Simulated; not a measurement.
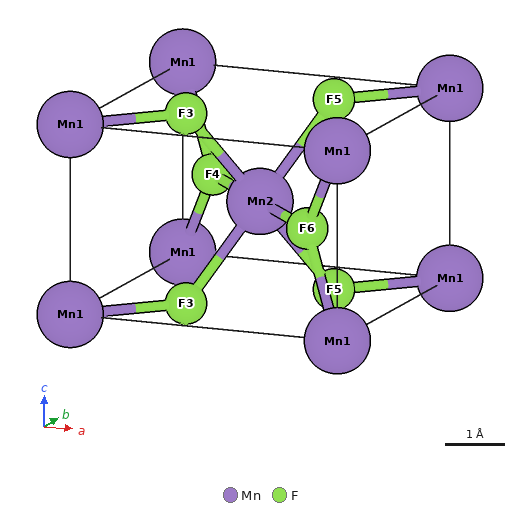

Fig. 1: The input geometry (ball-and-stick view of the cell of the calculation, seen slightly off an axis; atoms are numbered from 1 in the order of the input). Near neighbours in the crystal (not all of them lie inside the picture): Mn has 6 F at 2.15 to 2.17 Å; F has 3 Mn at 2.15 to 2.17 Å.

# Single-point calculation, with input and output: MnF₂

System: MnF₂ (P4₂/mnm, 6 atoms in the cell).
Method: DFT PBE+U, spin-orbit coupling, plane waves, PAW, Ueff = 3.9 eV on Mn d.

The structure derives from an entry of the Crystallography Open Database. Figures and captions count atoms from 1; the log counts them from 0 in places.

### The input
```yaml
crystal:
  lattice:
    - [4.9805154259, 3.0e-10, 0.0]
    - [3.0e-10, 4.9805154259, 0.0]
    - [0.0, 0.0, 3.3582089779]
  atoms:
    - { symbol: Mn, position: [0.0, 0.0, 0.0], spin: 5.0, spin_axis: [0.70710678, 0.70710678, 0.0] }
    - { symbol: Mn, position: [0.5, 0.5, 0.5], spin: 5.0, spin_axis: [-0.70710678, -0.70710678, 0.0] }
    - { symbol: F, position: [0.3050554749, 0.3050554749, 0.0] }
    - { symbol: F, position: [0.1949445244, 0.8050554756, 0.5] }
    - { symbol: F, position: [0.6949445251, 0.6949445251, 0.0] }
    - { symbol: F, position: [0.8050554756, 0.1949445244, 0.5] }
basis:
  ecutwfc: 420
  ecutrho_ratio: 4
kpoints:
  mp_grid: { grid: [4, 4, 6] }
hamiltonian:
  xc: pbe
  hubbard: { sites: [{ species: Mn, l: d, u_eff: 3.9 }] }
scf:
  occupations: { method: gaussian, width: 0.05 }
  lower_state_search: "off"
  convergence: { dr2_threshold: 1.0e-10 }
output:
  forces: true
  stress: true
  eigenvalues: true
  populations: true
  hubbard: { sites: [{ species: Mn, l: d }] }
magnetization:
  noncollinear: true
  spin_orbit: true
checkpoint:
  read: start.run
  write: ck
  compress: false
  write_wavefunctions: false
  write_every: 100000
```

Run on 4 threads of Intel Xeon @ 2.50GHz (Skylake/Cascade Lake), 189 GiB of memory available, shared host.

Command:
```bash
dft run input.yaml --threads 4 --pin off --max-ram 10240MiB --backend cpu --events-out ev --progress --plain --runs-dir out
```

### The program's output
```
Mn: projections on atomic orbitals take those of the free atom [Ne] 3s2 3p6 3d5 4s2, of charge +0.00 (hamiltonian.pseudopotentials.projection_atoms); the dataset's partial waves leave at most 9.1e-10 of an orbital's norm unspanned inside its sphere
F: projections on atomic orbitals take those of the free atom [He] 2s2 2p5, of charge +0.00 (hamiltonian.pseudopotentials.projection_atoms); the dataset's partial waves leave at most 2.6e-12 of an orbital's norm unspanned inside its sphere
Engine: dft, x86_64-unknown-linux-gnu
Pseudopotentials: kind: paw_fr
Pseudopotential: Mn, paw_fr, valence charge 15, recommended cutoff 420 eV (normal), Mn.paw#standard-fr
Pseudopotential: F, paw_fr, valence charge 7, recommended cutoff 420 eV (normal), F.paw#standard-fr
Functional definition: PBE
  parameter kappa = 0.804
  parameter beta = 0.06672455060314922
  exchange = pbe_x(kappa = kappa, mu = beta*pi^2/3)
  correlation = pbe_c(beta = beta)
Crystal: 6 atoms, lattice volume = 83.302 Å³
Basis set: ecut = 420 eV, 1623 PW (Γ), exchange–correlation on 72×72×48 points (8 copies of the dense FFT grid, shifted against one another)
Bands: 70, of which v1, the nominal top of the filled ones, is band 58 counted from 1 (57 counted from 0)
Symmetry: 4 space group operations + 4 with time reversal
Magnetic group: BNS 65.486 (UNI 584), of the structure as read, at distance tolerance 4.4e-5 Å
k-points: 28 of 96 (time reversal used)
Projection manifold: j_resolved (fully-relativistic pseudo-atomic orbitals)
Non-local potential: Mn, projectors of the file, l = 0: 3, l = 1: 4, l = 2: 6, l = 3: 2
Non-local potential: F, projectors of the file, l = 0: 2, l = 1: 4, l = 2: 2
PAW form: soft (Blöchl's): semilocal exchange-correlation on the pseudo side does not see the compensation charge
PAW one-centre angular grid: Mn, 590 points (default); XC on 64 Gauss nodes
PAW one-centre angular grid: F, 110 points (default); XC on 64 Gauss nodes
Initial density: read from a saved state, or passed on in memory by an earlier SCF of this step, an earlier step, the calling program or the single point that the run made first
Stability of the state it starts from, as read at its close in the noncollinear treatment: not read negative (Ritz values of 1 − χ₀K, real part plus size of imaginary part, from 0.28 to 0.36, by its mixing steps under the symmetry group of the SCF that read it)
Starting moments: Σ|m| = 10 μB on 2 of 6 sites; this step starts from the density that it was given
Initial wavefunctions: pseudopotential atomic-orbital guess
Functional: x = pbe(κ = 0.804, μ = 0.2195149727645171), c = pbe(β = 0.06672455060314922)
iter 1 solved again at ethr=2.82e-8 eV; its pass at ethr=3.10e-3 eV (dr2=1.63e-5 eV) is discarded
SCF iter   1: F=—  HF=-11033.502784 eV  |F-HF|=—  |Δ(HF+E_count)|=         —  Δρ=2.26e-5  dr2=1.66e-7  dr2_m=1.48e-8  ethr=2.82e-8  |M|=9.05e-6 ∫|m|=9.77e0 μB  |m|>n=0.0e0 m-floor=0.0e0 τ_xc=1.2e-2 mc-row=0.0e0  β_m=0.30  ⟨swp⟩=3.4  Hψ=15566  notcnv=0
preconditioner: auto → Resta (q_TF=auto, 2.569 Å⁻¹)  ε∞=5.2  [insulator: Δε(μ)=3.633 eV  Ē_g=12.811 eV  σ=0.050 eV  W_gap=1.00  n_scr=22 (ndim 8)  ℏωp=26.4 eV  f_vac=0.175  D(μ)=0.00/eV (n_scr^D=0)  ε∞_Penn≈5.2]
spin=Noncollinear: Resta preconditioning applied to the charge; magnetization (m_x, m_y, m_z) channels mix plain (no charge-response kernel on spin).
SCF iter   2: F=—  HF=-11033.502787 eV  |F-HF|=—  |Δ(HF+E_count)|=   3.05e-6  Δρ=1.53e-5  dr2=6.17e-8  dr2_m=7.23e-9  ethr=2.87e-10  |M|=9.15e-6 ∫|m|=9.77e0 μB  |m|>n=0.0e0 m-floor=0.0e0 τ_xc=1.2e-2 mc-row=0.0e0  β_m=0.53  ⟨swp⟩=2.5  Hψ=3458  notcnv=0
SCF iter   3: F=—  HF=-11033.502787 eV  |F-HF|=—  |Δ(HF+E_count)|=   1.73e-7  Δρ=3.94e-6  dr2=5.87e-9  dr2_m=6.11e-10  ethr=1.06e-10  |M|=9.16e-6 ∫|m|=9.77e0 μB  |m|>n=0.0e0 m-floor=0.0e0 τ_xc=1.2e-2 mc-row=0.0e0  β_m=0.65  ⟨swp⟩=2.3  Hψ=3196  notcnv=0
SCF iter   4: F=—  HF=-11033.502787 eV  |F-HF|=—  |Δ(HF+E_count)|=   1.23e-8  Δρ=7.97e-7  dr2=4.50e-10  dr2_m=1.23e-11  ethr=1.01e-11  |M|=9.18e-6 ∫|m|=9.77e0 μB  |m|>n=0.0e0 m-floor=0.0e0 τ_xc=1.2e-2 mc-row=0.0e0  β_m=0.82  ⟨swp⟩=2.1  Hψ=2955  notcnv=0
SCF iter   5: F=-11033.502787 eV  HF=-11033.502787 eV  |F-HF|=2.18e-11  |Δ(HF+E_count)|=  7.42e-10  Δρ=4.02e-7  dr2=8.68e-11  dr2_m=6.07e-12  ethr=1.00e-12  |M|=9.19e-6 ∫|m|=9.77e0 μB  |m|>n=0.0e0 m-floor=0.0e0 τ_xc=1.2e-2 mc-row=0.0e0  ⟨swp⟩=5.0  Hψ=7493  notcnv=0
SCF 1 converged in 5 iterations: F = -11033.502787 eV  dr2 = 8.68e-11
  greatest PAW one-centre occupation: 1.002 electrons in one spin orbital (limit 2), on the Mn atom at site 0 (counted from 0), in its partial waves of l = 1
```

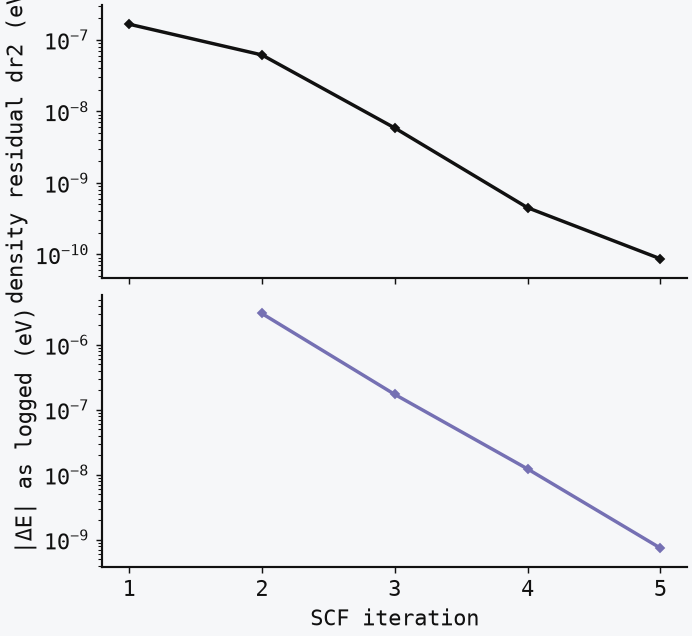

Fig. 2: Convergence of the self-consistent field: density residual dr2 and size of the energy change against the SCF iteration. The residual falls at every step.

```
SCF converged after 5 iterations
Magnetization: |M| = 0.0000 μB,  M = (-0.0000, -0.0000, +0.0000) μB
Absolute magnetization: 9.7732 μB (∫|m|, with the PAW one-centre terms)
  site 0: m = (+3.0217, +3.0217, -0.0000) μB, |m| = 4.2733 μB  (R = 0.89 Å)
  site 1: m = (-3.0217, -3.0217, -0.0000) μB, |m| = 4.2733 μB  (R = 0.89 Å)
  site 2: m = (-0.0142, -0.0142, -0.0000) μB, |m| = 0.0201 μB  (R = 0.89 Å)
  site 3: m = (+0.0142, +0.0142, +0.0000) μB, |m| = 0.0201 μB  (R = 0.89 Å)
  site 4: m = (-0.0142, -0.0142, -0.0000) μB, |m| = 0.0201 μB  (R = 0.89 Å)
  site 5: m = (+0.0142, +0.0142, +0.0000) μB, |m| = 0.0201 μB  (R = 0.89 Å)
Free energy (F): -11033.502787 eV
Harris-Foulkes:  -11033.502787 eV  (|F-HF|=2.18e-11)
Internal energy: -11033.502787 eV  (E = F + TS)
E sigma→0 (E₀):  -11033.502787 eV
Fermi energy:    6.215204 eV
--- Per-component energies (eV) ---
  E_band       = -874.445847
  E_kinetic    = 1418.603276
  E_local      = -7382.846383  (includes V_loc(G=0)·N_el)
  E_nonlocal   = 807.055212
  E_hartree    = 2939.632690
  E_xc         = -537.509996
  E_vxc        = -687.710419  (∫ρ·V_xc dr)
  E_hubbard    = 0.752697  (on-site DFT+U / exact-exchange correction)
  E_vhub       = -18.687409  (the Hubbard potential's part of the band-sum identity)
  E_paw        = -3421.457147  (= ΣΔE_a)
  E_vpaw       = -890.133710  (= ΣTr[D̂ρ^β])
  E_aug_tail   = 0.008166  (compensation charges beyond the density's cutoff)
  E_ewald      = -4857.741302
  E_smearing   = -0.000000  (= −TS)
  E_closure    = 0.000000  (closes the sum)
  Σ components = -11033.502787   (vs F -11033.502787, Δ=0.00e0)
--- Hubbard shell moments (per corrected site; Tr N, ν in electrons; μ in μ_B) ---
  shell 0: Tr N=5.1776  μ_S=(+3.3913, +3.3913, -0.0000)  μ_L=(+0.0008, +0.0008, +0.0000)  μ=(+3.3921, +3.3921, -0.0000)  ν=0.0339 along (+0.707, +0.707, -0.000)
  shell 1: Tr N=5.1776  μ_S=(-3.3913, -3.3913, +0.0000)  μ_L=(-0.0010, -0.0010, +0.0000)  μ=(-3.3923, -3.3923, +0.0000)  ν=0.0338 along (-0.707, -0.707, -0.000)
--- Forces (eV/Å), atoms counted from 1 ---
  atom   1  Mn     0.00000000    -0.00000000     0.00000000
  atom   2  Mn     0.00000000    -0.00000000     0.00000000
  atom   3  F     -0.00197060    -0.00197060    -0.00000000
  atom   4  F      0.00192547    -0.00192547     0.00000000
  atom   5  F      0.00197060     0.00197060     0.00000000
  atom   6  F     -0.00192547     0.00192547    -0.00000000
  max |Σ_I F_I| component: 1.95e-18 eV/Å
--- Stress (GPa, compression-positive) ---
       -0.033465      -0.000515       0.000000
       -0.000515      -0.033465       0.000000
        0.000000       0.000000      -0.013044
  P = ⅓ Tr σ = -0.0267 GPa (-0.267 kbar)
--- Band table (eV; the first three rows and the last of 28) ---
  k-point 0: bands = ["-75.0935", "-75.0935", "-69.9502", "-69.9502", "-44.3549", "-44.3324", "-43.9691", "-43.9245", "-43.4468", "-43.4244", "-39.1691", "-39.1413", "-38.7972", "-38.7427", "-38.4112", "-38.3849", "-17.5686", "-17.5686", "-17.1340", "-17.1339", "-17.0997", "-17.0962", "-17.0640", "-17.0606", "-1.1714", "-1.1713", "-0.5625", "-0.5622", "-0.3193", "-0.3141", "0.0633", "0.0636", "0.8527", "0.8558", "0.8657", "0.8858", "0.8884", "0.9125", "0.9372", "0.9462", "1.7503", "1.7504", "2.1288", "2.1406", "2.1664", "2.1778", "2.2398", "2.2401", "2.4296", "2.4390", "2.4509", "2.4554", "2.8567", "2.8581", "3.8896", "3.8921", "4.3604", "4.3720", "8.0316", "8.0316", "10.1025", "10.1039", "10.5494", "10.5635", "10.5792", "10.5992", "11.1379", "11.1426", "11.2367", "11.2413"]
  k-point 1: bands = ["-75.0932", "-75.0932", "-69.9500", "-69.9500", "-44.3565", "-44.3342", "-43.9685", "-43.9243", "-43.4488", "-43.4265", "-39.1711", "-39.1438", "-38.7962", "-38.7425", "-38.4140", "-38.3877", "-17.5118", "-17.5118", "-17.1340", "-17.1340", "-17.1149", "-17.1119", "-17.0574", "-17.0544", "-0.9856", "-0.9855", "-0.4983", "-0.4981", "-0.2718", "-0.2696", "0.2146", "0.2151", "0.5250", "0.5324", "0.5634", "0.5652", "1.0713", "1.0885", "1.1077", "1.1139", "1.2909", "1.2909", "1.8323", "1.8512", "2.0085", "2.0403", "2.3506", "2.3507", "2.4382", "2.4383", "2.7480", "2.7563", "2.8018", "2.8095", "3.8709", "3.8735", "4.1120", "4.1203", "8.7192", "8.7192", "10.2397", "10.2413", "10.4997", "10.5160", "10.5251", "10.5460", "11.0805", "11.0859", "11.1384", "11.1398"]
  k-point 2: bands = ["-75.0929", "-75.0929", "-69.9495", "-69.9494", "-44.3595", "-44.3378", "-43.9673", "-43.9238", "-43.4526", "-43.4304", "-39.1751", "-39.1489", "-38.7942", "-38.7419", "-38.4194", "-38.3934", "-17.3755", "-17.3755", "-17.1558", "-17.1556", "-17.1442", "-17.1426", "-17.0444", "-17.0427", "-0.6678", "-0.6677", "-0.3044", "-0.3043", "-0.0338", "-0.0310", "0.1126", "0.1128", "0.2544", "0.2574", "0.6182", "0.6188", "0.6455", "0.6456", "1.1074", "1.1115", "1.1708", "1.1744", "1.5566", "1.5653", "1.7947", "1.7984", "1.9994", "1.9995", "2.4099", "2.4100", "2.7663", "2.7671", "3.0632", "3.0672", "3.7676", "3.7698", "3.8611", "3.8617", "10.1683", "10.1696", "10.4041", "10.4193", "10.4320", "10.4494", "10.5545", "10.5595", "10.9473", "10.9517", "11.2224", "11.2239"]
  k-point 27: bands = ["-75.0928", "-75.0927", "-69.9491", "-69.9491", "-44.3609", "-44.3395", "-43.9667", "-43.9236", "-43.4544", "-43.4324", "-39.1772", "-39.1516", "-38.7933", "-38.7416", "-38.4222", "-38.3964", "-17.2156", "-17.2156", "-17.2106", "-17.2105", "-17.1818", "-17.1818", "-17.0567", "-17.0567", "-0.6885", "-0.6884", "-0.4650", "-0.4650", "-0.3365", "-0.3365", "-0.1620", "-0.1620", "0.1795", "0.1798", "0.3587", "0.3587", "1.0210", "1.0233", "1.1634", "1.1654", "1.3934", "1.3934", "1.8827", "1.8842", "1.9982", "2.0022", "2.0539", "2.0562", "2.2612", "2.2615", "2.6827", "2.6831", "2.9510", "2.9515", "3.6320", "3.6332", "4.1360", "4.1368", "10.3512", "10.3682", "10.3720", "10.3938", "10.5984", "10.6078", "10.8582", "10.8647", "11.1206", "11.1226", "13.0479", "13.0480"]
Occupation matrices written to [file]
--- Löwdin populations: 6 sites ---
  site symbol       q [e]
     0     Mn     13.5390
     1     Mn     13.5390
     2      F      7.6801
     3      F      7.6801
     4      F      7.6801
     5      F      7.6801
  spilling = 0.003480 (of n_electrons = 58.000000)
--- Occupation matrices: 2 shells (run DFT+U table (all-electron-ortho-atomic); ε = 7.61e-5) ---
  Mn0 d_3D: site group D2h (mmm)
  Mn0 d_3D spinor Tr n = 5.1776  λ = 0.018 0.020 0.022 0.063 0.067 0.995 0.996 0.999 0.999 0.999  [z2 0.62 E1/2g(1.00) | x2-y2 1.00 E1/2g(1.00) | xz 0.50 E1/2g(1.00) | xz 0.50 E1/2g(1.00) | xy 0.62 E1/2g(1.00) | xy 0.68 E1/2g(1.00) | xz 0.50 E1/2g(1.00) | z2 0.68 E1/2g(1.00) | 2× x2-y2 0.50 E1/2g(1.00)]
  Mn1 d_3D: site group D2h (mmm)
  Mn1 d_3D spinor Tr n = 5.1776  λ = 0.018 0.020 0.022 0.063 0.067 0.995 0.996 0.999 0.999 0.999  [z2 0.62 E1/2g(1.00) | x2-y2 1.00 E1/2g(1.00) | xz 0.50 E1/2g(1.00) | xz 0.50 E1/2g(1.00) | xy 0.62 E1/2g(1.00) | xy 0.68 E1/2g(1.00) | xz 0.50 E1/2g(1.00) | z2 0.68 E1/2g(1.00) | 2× x2-y2 0.50 E1/2g(1.00)]
  Tr n, λ and their labels are of the run-group-symmetrised matrices; stabiliser: 8 of 32 elements of G0×{1,Θ} (closed), max defect 2.4e-15 at τ = 1.6e-5
```

### File populations.tsv
```
# site	symbol	l	j	q
# orbitals = lowdin
# n_electrons = 58.000000
# spilling = 0.003480
# projection_atom_Mn: [Ne] 3s2 3p6 3d5 4s2
# projection_atom_F: [He] 2s2 2p5
0	Mn	0_3S	0.5	1.999817
0	Mn	0_4S	0.5	0.343609
0	Mn	1_3P	0.5	1.999556
0	Mn	1_3P	1.5	3.999083
0	Mn	2_3D	1.5	2.119830
0	Mn	2_3D	2.5	3.077060
1	Mn	0_3S	0.5	1.999817
1	Mn	0_4S	0.5	0.343609
1	Mn	1_3P	0.5	1.999556
1	Mn	1_3P	1.5	3.999083
1	Mn	2_3D	1.5	2.119887
1	Mn	2_3D	2.5	3.077004
2	F	0_2S	0.5	1.932616
2	F	1_2P	0.5	1.916013
2	F	1_2P	1.5	3.831433
3	F	0_2S	0.5	1.932618
3	F	1_2P	0.5	1.916323
3	F	1_2P	1.5	3.831123
4	F	0_2S	0.5	1.932616
4	F	1_2P	0.5	1.916013
4	F	1_2P	1.5	3.831433
5	F	0_2S	0.5	1.932618
5	F	1_2P	0.5	1.916323
5	F	1_2P	1.5	3.831123
```

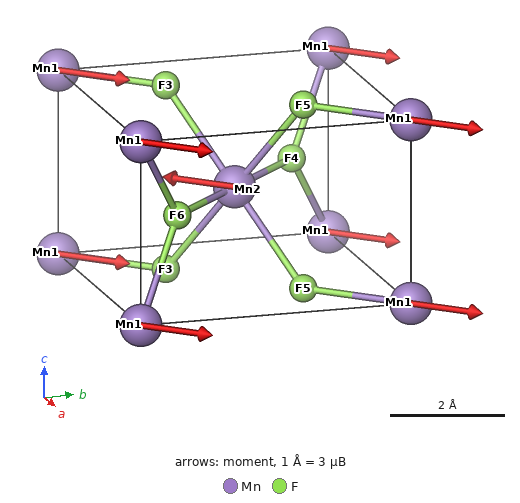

Fig. 3: Magnetic moments of the sites as red arrows (ball-and-stick view of the cell of the calculation, seen slightly off an axis; atoms are numbered from 1 in the order of the input); small moments hardly show. Site moments: Mn1, Mn2 (4.35 μB); all 4 F atoms (0.11 μB). They are counted near the atoms and needn't add up to the moment of the cell.

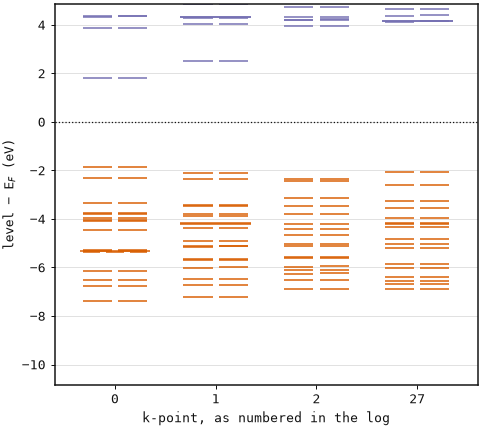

Fig. 4: Kohn–Sham levels near the Fermi level (dotted) at the few k-points that the log prints; levels within 0.02 eV of each other stand side by side. Among these points the highest filled and lowest empty levels are 3.66 eV apart; the gap on the full mesh, 3.63 eV, has an edge at a point that isn't printed.

### Results in brief

| quantity | value |
| --- | --- |
| outcome | converged |
| space group (tolerance 0.01 Å) | P4₂/mnm (136) |
| electrons treated | 58 |
| free energy | −11033.5028 eV |
| Fermi energy | 6.215 eV |
| gap on the k-point mesh | 3.63 eV |
| net moment of the cell | 0.00 μB |
| integrated absolute moment | 9.77 μB |
| pressure | −0.03 GPa |
| largest force (length of the vector) | 0.003 eV/Å |
| wall time | 29 s (CPU time 1.7 min) |
| peak memory | 1.1 GiB |
